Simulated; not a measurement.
**GdB6: which magnetic order is lowest**

A self-consistent run ends on one state, which hangs on the start. Several orders of GdB6 are therefore started and their energies compared.

Calculated with an electronic-structure code; PBEsol with U = 6 eV on Gd f; plane-wave spin-polarised DFT, collinear, default PAW files, self-consistent single point.

### Step 1. Starting point

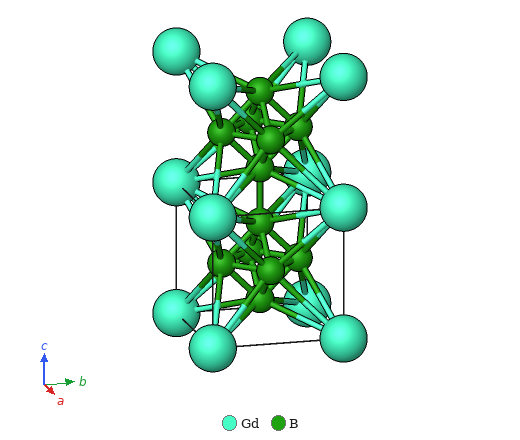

Start, viewed slightly off an axis; gadolinium teal, boron green. 1×1×2 cells are drawn. Some periodic images of atoms are drawn too.

### Step 2. Order 1, typed as ferro +

The first start has every moment pointing the same way.

Input file input.yaml:

```yaml
crystal:
  lattice:
    - [4.112, 0.0, 0.0]
    - [0.0, 4.112, 0.0]
    - [0.0, 0.0, 4.112]
  atoms:
    - { symbol: Gd, position: [0.0, 0.0, 0.0], spin: 7.0 }
    - { symbol: B, position: [0.207, 0.5, 0.5] }
    - { symbol: B, position: [0.5, 0.207, 0.5] }
    - { symbol: B, position: [0.793, 0.5, 0.5] }
    - { symbol: B, position: [0.5, 0.793, 0.5] }
    - { symbol: B, position: [0.5, 0.5, 0.207] }
    - { symbol: B, position: [0.5, 0.5, 0.793] }
magnetization:
  spin_polarized: true
kpoints:
  mp_grid: { grid: [10, 10, 10] }
hamiltonian:
  xc: pbesol
  hubbard:
    sites: [{ species: Gd, l: f, u_eff: 6.0 }]
    projectors: ortho-atomic
scf:
  occupations: { method: fermi_dirac, width: 0.05 }
  lower_state_search: "off"
checkpoint:
  write: ground.run
  compress: false
  write_wavefunctions: false
  write_every: 100000
```

Command:

```console
$ dft run input.yaml --threads 4 --pin off --max-ram 8192MiB --backend cpu --events-out ev --progress --plain --runs-dir out
```

Numbers of over 12 decimals in the logs are rounded to 6 here.

The log of the run:

```text
Engine: dft, aarch64-unknown-linux-gnu
Pseudopotentials: kind: paw
Pseudopotential: Gd, paw, valence charge 18, recommended cutoff 420 eV (normal), Gd.paw
Pseudopotential: B, paw, valence charge 3, recommended cutoff 420 eV (normal), B.paw
Functional definition: PBEsol
  exchange = pbesol_x
  correlation = pbesol_c
Crystal: 7 atoms, lattice volume = 69.528 Å³
Basis set: ecut = 420 eV, 1357 PW (Γ)
Bands: 29, of which v1, the nominal top of the filled ones, is band 18 counted from 1 (17 counted from 0)
Symmetry: 48 space group operations
Space group: Pm-3m (ITA 221), of the structure as read, at distance tolerance 4.1e-5 Å
Magnetic group: BNS 221.92 (UNI 1594), of the structure as read, at distance tolerance 4.1e-5 Å
k-points: 56 of 1000
Non-local potential: Gd, projectors of the file, l = 0: 3, l = 1: 2, l = 2: 2, l = 3: 3
Non-local potential: B, projectors of the file, l = 0: 2, l = 1: 2, l = 2: 1
PAW form: soft (Blöchl's): semilocal exchange-correlation on the pseudo side does not see the compensation charge
PAW frozen core: Gd, regenerated for the run's functional, and the local potential with it (the file was generated under x = pbe(κ = 0.804, μ = 0.219515), c = pbe(β = 0.066725))
PAW frozen core: B, regenerated for the run's functional, and the local potential with it (the file was generated under x = pbe(κ = 0.804, μ = 0.219515), c = pbe(β = 0.066725))
PAW one-centre angular grid: Gd, 590 points (default); XC on 64 Gauss nodes
PAW one-centre angular grid: B, 110 points (default); XC on 64 Gauss nodes
Initial density: superposition of atomic densities (chi_scale 0.1, normalization cell, long waves kept (reshape's long-wave potential 0.00 eV rms))
Starting moments: Σ|m| = 7 μB on 1 of 7 sites
Initial wavefunctions: pseudopotential atomic-orbital guess
Functional: x = pbesol(κ = 0.804, μ = 0.123457), c = pbesol(β = 0.046)
SCF iter   1: F=—  HF=-10148.451443 eV  |F-HF|=—  |Δ(HF+E_count)|=         —  Δρ=2.10e-1 (↑1.67e-1 ↓2.10e-1)  dr2=1.48e1  dr2_m=2.15e1  M=7.213 μB ∫|m|=7.274 μB  β_m=1.00  ethr=3.10e-3  ⟨swp⟩=6.3  Hψ=15249  notcnv=0
preconditioner: auto → Kerker (q_TF=auto, 2.445 Å⁻¹)  [metal: Δε(μ)=0.029 eV  Ē_g=13.530 eV  σ=0.050 eV  W_gap=0.15  n_scr=18 (ndim 8)  ℏωp=26.0 eV  f_vac=0.000  D(μ)=0.72/eV (n_scr^D=0)]
spin=Collinear: Kerker preconditioning applied to the charge; magnetization (m = ρ↑ − ρ↓) channel mixes plain (no charge-response kernel on spin).
SCF iter   2: F=—  HF=-10142.852030 eV  |F-HF|=—  |Δ(HF+E_count)|=    5.60e0  Δρ=4.26e-2 (↑3.38e-2 ↓4.26e-2)  dr2=8.61e0  dr2_m=1.42e-1  M=7.100 μB ∫|m|=7.170 μB  β_m=1.00  ethr=3.10e-3  ⟨swp⟩=3.0  Hψ=7908  notcnv=0  defer=254
SCF iter   3: F=—  HF=-10143.096497 eV  |F-HF|=—  |Δ(HF+E_count)|=   2.44e-1  Δρ=1.01e-2 (↑9.07e-3 ↓1.01e-2)  dr2=1.86e-1  dr2_m=6.16e-4  M=7.036 μB ∫|m|=7.138 μB  β_m=0.30  ethr=3.10e-3  ⟨swp⟩=4.3  Hψ=8663  notcnv=0  defer=299
SCF iter   4: F=—  HF=-10144.880088 eV  |F-HF|=—  |Δ(HF+E_count)|=    1.78e0  Δρ=5.08e-3 (↑4.69e-3 ↓5.08e-3)  dr2=1.13e-1  dr2_m=2.72e-3  M=7.088 μB ∫|m|=7.175 μB  β_m=1.00  ethr=5.16e-4  ⟨swp⟩=3.9  Hψ=8427  notcnv=0  defer=234
SCF iter   5: F=—  HF=-10145.714611 eV  |F-HF|=—  |Δ(HF+E_count)|=   8.35e-1  Δρ=3.90e-3 (↑3.45e-3 ↓3.90e-3)  dr2=2.73e-2  dr2_m=5.70e-4  M=7.093 μB ∫|m|=7.182 μB  β_m=1.00  ethr=3.15e-4  ⟨swp⟩=3.5  Hψ=7213  notcnv=0  defer=232
SCF iter   6: F=—  HF=-10146.129927 eV  |F-HF|=—  |Δ(HF+E_count)|=   4.15e-1  Δρ=1.11e-3 (↑8.32e-4 ↓1.11e-3)  dr2=2.25e-3  dr2_m=2.59e-4  M=7.095 μB ∫|m|=7.182 μB  β_m=0.30  ethr=7.58e-5  ⟨swp⟩=2.5  Hψ=6301  notcnv=0  defer=231
Mixer restart at iter 6: flushing history
spin-set hold released at iteration 6 (site moments contracting): the magnetisation degrees of freedom join the quasi-Newton model from the next iteration; the mixer history was flushed
SCF iter   7: F=—  HF=-10146.323947 eV  |F-HF|=—  |Δ(HF+E_count)|=   1.94e-1  Δρ=1.25e-3 (↑6.42e-4 ↓1.25e-3)  dr2=1.40e-3  dr2_m=3.12e-4  M=7.096 μB ∫|m|=7.181 μB  β_m=0.65  ethr=6.24e-6  ⟨swp⟩=2.0  Hψ=5517  notcnv=0  defer=229
SCF iter   8: F=—  HF=-10146.519326 eV  |F-HF|=—  |Δ(HF+E_count)|=   1.95e-1  Δρ=1.40e-3 (↑1.40e-3 ↓2.51e-4)  dr2=1.44e-3  dr2_m=2.92e-4  M=7.103 μB ∫|m|=7.184 μB  β_m=0.58  ethr=3.89e-6  ⟨swp⟩=2.5  Hψ=6478  notcnv=0  defer=229
SCF iter   9: F=—  HF=-10146.518375 eV  |F-HF|=—  |Δ(HF+E_count)|=   9.51e-4  Δρ=3.83e-4 (↑3.83e-4 ↓2.48e-4)  dr2=8.02e-5  dr2_m=5.32e-5  M=7.103 μB ∫|m|=7.185 μB  β_m=0.79  ethr=3.89e-6  ⟨swp⟩=2.1  Hψ=5510  notcnv=0  defer=231
SCF iter  10: F=—  HF=-10146.518421 eV  |F-HF|=—  |Δ(HF+E_count)|=   4.57e-5  Δρ=1.38e-4 (↑1.38e-4 ↓7.96e-5)  dr2=2.33e-5  dr2_m=4.12e-6  M=7.104 μB ∫|m|=7.186 μB  β_m=0.89  ethr=2.23e-7  ⟨swp⟩=2.0  Hψ=4506  notcnv=0  defer=229
SCF iter  11: F=—  HF=-10146.518418 eV  |F-HF|=—  |Δ(HF+E_count)|=   3.36e-6  Δρ=1.64e-5 (↑1.50e-5 ↓1.64e-5)  dr2=9.16e-7  dr2_m=3.35e-8  M=7.104 μB ∫|m|=7.187 μB  β_m=0.95  ethr=6.47e-8  ⟨swp⟩=2.0  Hψ=3773  notcnv=0  defer=229
SCF iter  12: F=-10146.518418 eV  HF=-10146.518418 eV  |F-HF|=1.07e-8  |Δ(HF+E_count)|=   1.99e-7  Δρ=5.81e-6 (↑3.39e-6 ↓5.81e-6)  dr2=3.96e-8  dr2_m=4.68e-9  M=7.104 μB ∫|m|=7.187 μB  ethr=2.78e-10  ⟨swp⟩=1.3  Hψ=8657  notcnv=0
SCF 1 converged in 12 iterations: F = -10146.518418 eV  dr2 = 3.96e-8
  greatest PAW one-centre occupation: 0.998 electrons in one spin orbital (limit 2), on the Gd atom at site 0 (counted from 0), in its partial waves of l = 0
SCF converged after 12 iterations
Magnetization: 7.1043 μB (21.5521 up, 14.4479 down)
Absolute magnetization: 7.1871 μB (∫|ρ↑−ρ↓|, with the PAW one-centre terms)
Spin contamination: 0.0121 ħ² per cell (⟨S²⟩ above its minimum at these occupations)
Per-site moments (μB) at R_I (Å): [(7.045254, 1.249731), (-0.00404091, 0.702227), (-0.00404091, 0.702227), (-0.00404091, 0.702227), (-0.00404091, 0.702227), (-0.00404091, 0.702227), (-0.00404091, 0.702227)]
Free energy (F): -10146.518418 eV
Harris-Foulkes:  -10146.518418 eV  (|F-HF|=1.07e-8)
Internal energy: -10146.511983 eV  (E = F + TS)
E sigma→0 (E₀):  -10146.515201 eV
Entropy (-TS):   -0.006434 eV (-0.919 meV/atom)
Fermi energy:    12.702380 eV
--- Per-component energies (eV) ---
  E_band       = 16.865689
  E_kinetic    = 708.229349
  E_local      = -2226.405799  (includes V_loc(G=0)·N_el)
  E_nonlocal   = 358.034740
  E_hartree    = 902.351696
  E_xc         = -427.923392
  E_vxc        = -486.534388  (∫ρ·V_xc dr)
  E_hubbard    = 0.165374  (on-site DFT+U / exact-exchange correction)
  E_vhub       = -20.790900  (the Hubbard potential's part of the band-sum identity)
  E_paw        = -6798.773052  (= ΣΔE_a)
  E_vpaw       = -120.370291  (= ΣTr[D̂ρ^β])
  E_aug_tail   = -0.000017  (compensation charges beyond the density's cutoff)
  E_ewald      = -2662.940319
  E_core_change = 0.749436  (= ΣΔE_core)
  E_smearing   = -0.006434  (= −TS)
  E_closure    = 0.000000  (closes the sum)
  Σ components = -10146.518418   (vs F -10146.518418, Δ=0.00e0)
Occupation matrices written to <dir>
```

Elapsed: 5.2 s, on 4 threads of Arm Neoverse V1, shared host; peak memory 0.54 GiB.

Site moment by atom:

```
atom  site moment (μB)
 Gd1              7.05
  B2              0.00
  B3              0.00
  B4              0.00
  B5              0.00
  B6              0.00
  B7              0.00
```

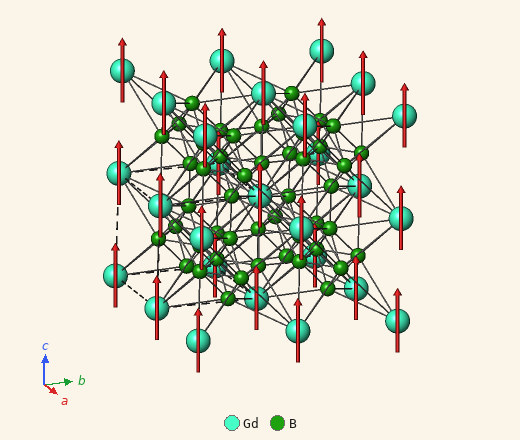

Site moment as arrows, the longest 7.05 μB. Up and down stand for the sign. Arrows give size and sign along the axis of quantisation, drawn up and down the page. 2×2×2 cells are drawn. Some periodic images of atoms are drawn too.

The run ends ferromagnetic, with moments up to 7.05 μB.

### Step 3. Order 2, typed as antiferro q=(1/2,1/2,1/2) +−

Wavevectors q are in fractions of the reciprocal vectors of the first cell as typed.

Now an order with opposed moments, at the same cutoff and smearing.

The cell is doubled to 14 atoms to hold this order.

input.yaml, the sections that differ from step 2:

```yaml
crystal:
  lattice:
    - [8.224, 0.0, 0.0]
    - [4.112, 4.112, 0.0]
    - [4.112, 0.0, 4.112]
  atoms:
    - { symbol: Gd, position: [0.0, 0.0, 0.0], spin: 7.0 }
    - { symbol: Gd, position: [0.5, 0.0, 0.0], spin: -7.0 }
    - { symbol: B, position: [0.6035, 0.5, 0.5] }
    - { symbol: B, position: [0.1035, 0.5, 0.5] }
    - { symbol: B, position: [0.8965, 0.207, 0.5] }
    - { symbol: B, position: [0.3965, 0.207, 0.5] }
    - { symbol: B, position: [0.8965, 0.5, 0.5] }
    - { symbol: B, position: [0.3965, 0.5, 0.5] }
    - { symbol: B, position: [0.6035, 0.793, 0.5] }
    - { symbol: B, position: [0.1035, 0.793, 0.5] }
    - { symbol: B, position: [0.8965, 0.5, 0.207] }
    - { symbol: B, position: [0.3965, 0.5, 0.207] }
    - { symbol: B, position: [0.6035, 0.5, 0.793] }
    - { symbol: B, position: [0.1035, 0.5, 0.793] }
kpoints:
  mp_grid: { grid: [5, 10, 10] }
# magnetization, hamiltonian, scf, checkpoint: as in step 2
```

The log of the run:

```text
[...]
Crystal: 14 atoms, lattice volume = 139.056 Å³
Basis set: ecut = 420 eV, 2733 PW (Γ)
Bands: 57, of which v1, the nominal top of the filled ones, is band 36 counted from 1 (35 counted from 0)
Symmetry: 48 space group operations
[...]
k-points: 28 of 500
[...]
Starting moments: Σ|m| = 14 μB on 2 of 14 sites
Starting magnetic order: antiferromagnet; a translation exchanges its spin sublattices: spin-degenerate at every k-point
[...]
SCF iter   1: F=—  HF=-20296.997044 eV  |F-HF|=—  |Δ(HF+E_count)|=         —  Δρ=1.90e-1 (↑1.90e-1 ↓1.90e-1)  dr2=2.95e1  dr2_m=4.29e1  M=0.000 μB ∫|m|=14.414 μB  β_m=1.00  ethr=3.10e-3  ⟨swp⟩=6.0  Hψ=7123  notcnv=0  defer=39
[...]
SCF iter  12: F=-20293.049706 eV  HF=-20293.049706 eV  |F-HF|=1.19e-8  |Δ(HF+E_count)|=   4.10e-7  Δρ=4.77e-6 (↑4.77e-6 ↓4.77e-6)  dr2=7.38e-8  dr2_m=9.29e-9  M=0.000 μB ∫|m|=14.396 μB  ethr=1.39e-10  ⟨swp⟩=2.0  Hψ=4486  notcnv=0
SCF 1 converged in 12 iterations: F = -20293.049706 eV  dr2 = 7.38e-8
[...]
SCF converged after 12 iterations
Magnetization: 0.0000 μB (36.0000 up, 36.0000 down)
Absolute magnetization: 14.3960 μB (∫|ρ↑−ρ↓|, with the PAW one-centre terms)
[...]
Per-site moments (μB) at R_I (Å): [(7.062985, 1.249731), (-7.062985, 1.249731), (7.555610019724662e-17, 0.702227), (-5.691441048420246e-18, 0.702227), (-6.571719915356217e-17, 0.702227), (1.3129757277609212e-16, 0.702227), (-5.6252383521273905e-18, 0.702227), (1.2345753206708515e-17, 0.702227), (2.6219533969904557e-16, 0.702227), (-1.2258252354241665e-16, 0.702227), (-2.9594935474539724e-17, 0.702227), (2.0146453140329036e-17, 0.702227), (-7.236134639583258e-19, 0.702227), (3.17012613621047e-17, 0.702227)]
Free energy (F): -20293.049706 eV
[...]
Internal energy: -20293.035490 eV  (E = F + TS)
E sigma→0 (E₀):  -20293.042598 eV
Entropy (-TS):   -0.014216 eV (-1.015 meV/atom)
Fermi energy:    12.687997 eV
[...]
Occupation matrices written to <dir>
```

It took 6.2 s on 4 threads; peak memory 0.89 GiB; 23 s of CPU time.

Site moment by atom:

| atom | site moment (μB) |
| --- | --- |
| Gd1 | 7.06 |
| Gd2 | -7.06 |
| B3 | 0.00 |
| B4 | 0.00 |
| B5 | 0.00 |
| B6 | 0.00 |
| B7 | 0.00 |
| B8 | 0.00 |
| B9 | 0.00 |
| B10 | 0.00 |
| B11 | 0.00 |
| B12 | 0.00 |
| B13 | 0.00 |
| B14 | 0.00 |

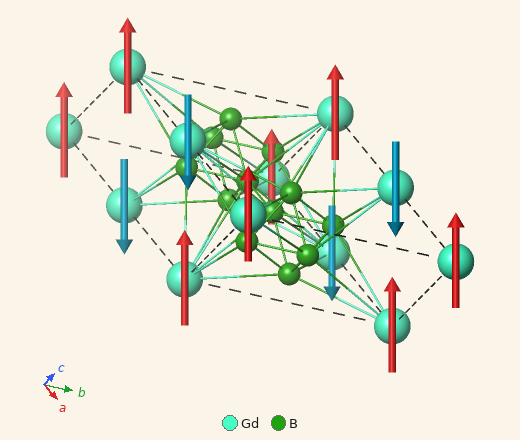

Site moment as arrows, the longest 7.06 μB. Up and down stand for the sign. Arrows give size and sign along the axis of quantisation, drawn up and down the page. The two directions have two colours. Bonds to atoms that aren't drawn are left out. Some periodic images of atoms are drawn too.

The run ends antiferromagnetic, with moments up to 7.06 μB, 0.919 meV an atom below the first run in free energy.

### Step 4. Start 3: antiferro q=(0,0,1/2) +−

A self-consistent run from these starting moments shows which magnetic state they lead to.

The cell is doubled to 14 atoms to hold this order.

This run holds the same structure in another cell (a 8.224 → 4.112 Å, b 5.815 → 4.112 Å, c 5.815 → 8.224 Å, α 60.0 → 90.0°, β 45.0 → 90.0°, γ 45.0 → 90.0°).

input.yaml, the sections that differ from step 3:

```yaml
crystal:
  lattice:
    - [4.112, 0.0, 0.0]
    - [0.0, 4.112, 0.0]
    - [0.0, 0.0, 8.224]
  atoms:
    - { symbol: Gd, position: [0.0, 0.0, 0.0], spin: 7.0 }
    - { symbol: Gd, position: [0.0, 0.0, 0.5], spin: -7.0 }
    - { symbol: B, position: [0.207, 0.5, 0.25] }
    - { symbol: B, position: [0.207, 0.5, 0.75] }
    - { symbol: B, position: [0.5, 0.207, 0.25] }
    - { symbol: B, position: [0.5, 0.207, 0.75] }
    - { symbol: B, position: [0.793, 0.5, 0.25] }
    - { symbol: B, position: [0.793, 0.5, 0.75] }
    - { symbol: B, position: [0.5, 0.793, 0.25] }
    - { symbol: B, position: [0.5, 0.793, 0.75] }
    - { symbol: B, position: [0.5, 0.5, 0.1035] }
    - { symbol: B, position: [0.5, 0.5, 0.6035] }
    - { symbol: B, position: [0.5, 0.5, 0.3965] }
    - { symbol: B, position: [0.5, 0.5, 0.8965] }
kpoints:
  mp_grid: { grid: [10, 10, 5] }
# magnetization, hamiltonian, scf, checkpoint: as in step 3
```

The log of the run:

```text
[...]
Crystal: 14 atoms, lattice volume = 139.056 Å³
Basis set: ecut = 420 eV, 2699 PW (Γ)
Bands: 57, of which v1, the nominal top of the filled ones, is band 36 counted from 1 (35 counted from 0)
Symmetry: 16 space group operations
[...]
k-points: 63 of 500
[...]
Starting moments: Σ|m| = 14 μB on 2 of 14 sites
[...]
Free energy (F): -20293.051252 eV
[...]
Internal energy: -20293.037749 eV  (E = F + TS)
E sigma→0 (E₀):  -20293.044500 eV
Entropy (-TS):   -0.013503 eV (-0.965 meV/atom)
Fermi energy:    12.699454 eV
[...]
Occupation matrices written to <dir>
[key lines of the parts left out:]
SCF converged after 12 iterations
Magnetization: 0.0000 μB (36.0000 up, 36.0000 down)
```

Run time: 15 s. Hardware: 4 threads; peak memory 1.2 GiB; 58 s of CPU time.

[end of part 1 of 2]

[Logs and program files are shortened in this print: banners, set-up blocks, solver, clock and traceback lines can be left out without a mark of their own.]

[Logs are printed without paths, hosts, clocks, repeated set-up lines and the standing remarks that a program may print on its own settings, such as how far it seeks lower states.]

[Hosts, paths, dates, database ids (printed as entryN), source tags and the programs' standing remarks are cut or masked in the printed files.]

[Where a cell is said to come from a database of computed structures, the database is the Materials Project.]
